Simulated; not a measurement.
# H_S in MgS (Fm-3m): charge-transition levels and formation energies, part 2 of 2

Aim: at which Fermi levels does H_S in MgS (Fm-3m) change its charge? The model is a cell of 54 host atoms with 1 S taken out and 1 H put in.

Place-levels on PBEsol runs: charge-transition levels and formation energies with image-charge correction and potential alignment at the atomic sites.

So far. Step 3 (place-levels, PBEsol): Under PBEsol the gap is 2.73 eV, (+2/+1) 0.00 (with band filling), (+1/0) 2.95 (outside the gap), (0/−1) 2.95 (outside the gap) eV.

## Step 4: Levels against the band edges, r2SCAN

Level of this step: place-levels on r2SCAN runs: charge-transition levels and formation energies with image-charge correction and potential alignment at the atomic sites.

r2SCAN on the same structure is run to see how far the result rests on the functional, though not on the errors that semilocal functionals share.

qm1.r2scan/input.yaml

```yaml
crystal:
  checkpoint: "../qm1.relax.run"
  host: checkpoint
total_charge: -1
basis:
  ecutwfc: 500
  xc_grid: 2
hamiltonian:
  xc: r2scan
kpoints:
  mp_grid: { grid: [2, 2, 2], shift: [0.5, 0.5, 0.5] }
scf:
  occupations: { method: fermi_dirac, width: 0.01 }
  max_iter: 100
output:
  forces: true
  eigenvalues: true
  charged_corrections:
    epsilon: 5.53
    static_epsilon: 14.81
    defect_position: [0.5, 0.5, 0.5]
checkpoint:
  write: "../qm1.r2scan.run"
  compress: false
  write_wavefunctions: false
  write_every: 100000
```

Wall time 75 s (4 threads of Arm Neoverse V2, shared host); peak memory 5.6 GiB; 4.9 min of CPU time.

levels.r2scan.yaml

```yaml
host:
  run: host.r2scan.run
states: [qm1.r2scan.run, q0_M1.r2scan.run, qp1.r2scan.run, qp2_M1.r2scan.run]
geometry_from:
  qm1.r2scan.run: qm1.relax.run
  q0_M1.r2scan.run: q0_M1.relax.run
  qp1.r2scan.run: qp1.relax.run
  qp2_M1.r2scan.run: qp2_M1.relax.run
chemical_potentials:
  S:
    energy: -905.805179
    dataset: "<sha256 of the dataset>"
  H:
    energy: -15.945667
    dataset: "<sha256 of the dataset>"
```

Launch:

```console
dft place-levels levels.r2scan.yaml -- --threads 4 --pin off --max-ram 7536MiB
```

Numbers of over 12 decimals in the logs are rounded to 6 here.

What it wrote:

```text
[...]
(+1/0) 3.351 eV above the valence edge, 0.138 eV under the conduction edge
(0/-1) 3.508 eV above the valence edge, in the conduction band
formation energy of charge +2: +1.613 eV with the Fermi level at the valence edge
formation energy of charge +1: +1.613 eV with the Fermi level at the valence edge
formation energy of charge 0: +4.964 eV with the Fermi level at the valence edge
formation energy of charge -1: +8.471 eV with the Fermi level at the valence edge
  edges by r2scan, gap 3.489 eV; the host is sampled to repeats of 21.98 Å
[... the lines on each state left out ...]
```

Elapsed: 0.2 s, on 4 threads.

Under r2SCAN the gap is 3.49 eV, (+2/+1) 0.00 (with band filling), (+1/0) 3.35, (0/−1) 3.51 (outside the gap) eV; the stage before (PBEsol) gave a gap of 2.73 eV and levels within 0.56 eV of these.

## Step 5: A changed set-up

A choice is tested by changing it alone.

levels.try0.yaml is levels.point.yaml with these lines changed:

```diff
-epsilon: 5.53
-static_epsilon: 14.81
+epsilon: 7.35
+static_epsilon: 19.7
```

Launch:

```console
dft place-levels levels.try0.yaml -- --threads 4 --pin off --max-ram 7536MiB
```

What it wrote:

```text
[...]
(+1/0) 2.979 eV above the valence edge, in the conduction band; not on the lower envelope
(0/-1) 2.926 eV above the valence edge, in the conduction band; not on the lower envelope
[...]
formation energy of charge +2: +1.542 eV with the Fermi level at the valence edge
formation energy of charge +1: +1.542 eV with the Fermi level at the valence edge
formation energy of charge 0: +4.521 eV with the Fermi level at the valence edge
formation energy of charge -1: +7.447 eV with the Fermi level at the valence edge
vertical -1 to 0: no energy, since no alignment is typed
vertical +1 to 0: no energy, since no alignment is typed
vertical +2 to 0: no energy, since no alignment is typed
  edges by pbesol, gap 2.727 eV; the host is sampled to repeats of 21.98 Å
[... the lines on each state left out ...]
```

The job ended after 0.38 s (4 threads of Arm Neoverse V2, shared host).

The change: dielectric constants a third too high.

Levels in eV above the valence top; the changed ones are not the defect's:

```
           gap (eV)  (+2/+1)  (+1/0)  (0/−1)
  changed      2.73     0.00    2.98    2.93
as set up      2.73     0.00    2.95    2.95
```

The largest shift is 0.02 eV, band-filling terms included.

## Step 6: Another choice

The levels are placed again with one choice changed, to see how much they rest on it.

levels.try1.yaml is levels.point.yaml with these lines changed:

```diff
-static_epsilon: 14.81
+static_epsilon: 5.53
```

Launch:

```console
dft place-levels levels.try1.yaml -- --threads 4 --pin off --max-ram 7536MiB
```

What it wrote:

```text
[...]
(+1/0) 2.794 eV above the valence edge, in the conduction band
(0/-1) 3.111 eV above the valence edge, in the conduction band
formation energy of charge +2: +1.727 eV with the Fermi level at the valence edge
formation energy of charge +1: +1.727 eV with the Fermi level at the valence edge
formation energy of charge 0: +4.521 eV with the Fermi level at the valence edge
formation energy of charge -1: +7.632 eV with the Fermi level at the valence edge
vertical -1 to 0: no energy, since no alignment is typed
vertical +1 to 0: no energy, since no alignment is typed
vertical +2 to 0: no energy, since no alignment is typed
  edges by pbesol, gap 2.727 eV; the host is sampled to repeats of 21.98 Å
[... the lines on each state left out ...]
```

Run time: 0.37 s. Hardware: 4 threads of Arm Neoverse V2, shared host.

The change: the electronic dielectric constant for relaxed ions.

Levels in eV above the valence top; the changed ones are not the defect's:

```
           gap (eV)  (+2/+1)  (+1/0)  (0/−1)
  changed      2.73     0.00    2.79    3.11
as set up      2.73     0.00    2.95    2.95
```

The largest shift is 0.16 eV, band-filling terms included.

## Step 7: Side by side

Levels between neighbouring charges, in eV above each run's own valence top:

```
                                                 gap (eV)  (+2/+1)  (+1/0)  (0/−1)  CPU time a state at this stage (restarts are quicker than cold starts)
                     PBEsol, 2×2×2 shifted mesh      2.73     0.00    2.95    2.95                                                                 6.5 min
r2SCAN on PBEsol structures, 2×2×2 shifted mesh      3.49     0.00    3.35    3.51                                                                  10 min
```

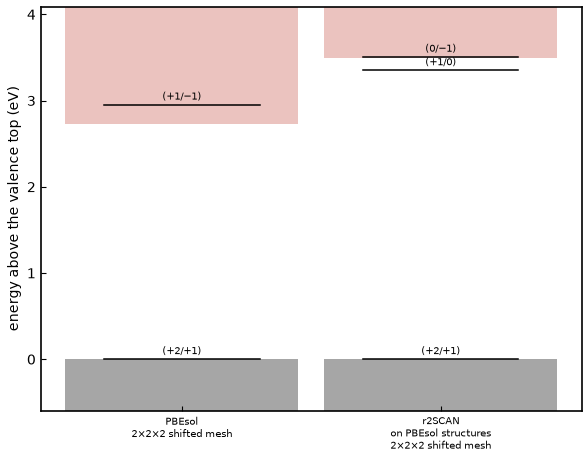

Levels between stable charges at each rung, each against its own band edges (shaded).

## Step 8: What came out

- gap of the host: 2.73 eV (PBEsol)
- level (plus 2/plus 1): 0.00 eV above the valence top (-0.44 eV above the valence top without the band-filling term)
- level (plus 1/0): 2.95 eV above the valence top, past the conduction bottom, not a change between lowest states
- level (0/minus 1): 2.95 eV above the valence top, past the conduction bottom, not a change between lowest states
- lowest of the charges placed, just above the valence top (0.02 eV): +1
- lowest of the charges placed, just below the conduction bottom (0.02 eV): +1
- lowest formation energy at mid-gap of the charges run, Mg-rich: -0.06 eV
- lowest formation energy at mid-gap of the charges run, S-rich: 2.93 eV

What this shows: Of the charges placed (−1, 0, +1 and +2), +1 is the lowest from 0.02 eV above the valence top to 0.02 eV below the conduction bottom, a gap of 2.73 eV. States placed: +2 at 1 μB; +1 at 0 μB; 0 at 1 μB; −1 at 0 μB. Other spin states or structures, where not listed, weren't placed. The program finds carriers beyond a band edge of the host and adds a band-filling term at charge +2 (-0.44 eV); steps to such a charge show no bound level, and a defect level inside a band would be read the same way. At charge −1 and 0 the atom put in ends up to 1.4 Å from its starting place, so the name tells the start alone and the levels can join different sites. H is taken at its element; compounds, which aren't counted here, bound the chemical potentials and would shift these formation energies. The program doubts the alignment of potentials for at least one state, a sign that the cell is small. Limits: PBEsol makes the gap too small and tends to spread out bound carriers.

[Logs are printed without paths, hosts, clocks, repeated set-up lines and the standing remarks that a program may print on its own settings, such as how far it seeks lower states.]

[Hosts, paths, dates, database ids (printed as entryN), source tags and the programs' standing remarks are cut or masked in the printed files.]

[Where a table of states has a column of steps, it counts the stored structures, which are thinned; the runs took as many ionic steps or more.]

[A defect's name tells the site on which it was built; relaxed atoms can leave that site.]

[For some hosts the program warned that the k-mesh of the response run may be too coarse for force constants and the static dielectric constant; such warnings are not shown here.]
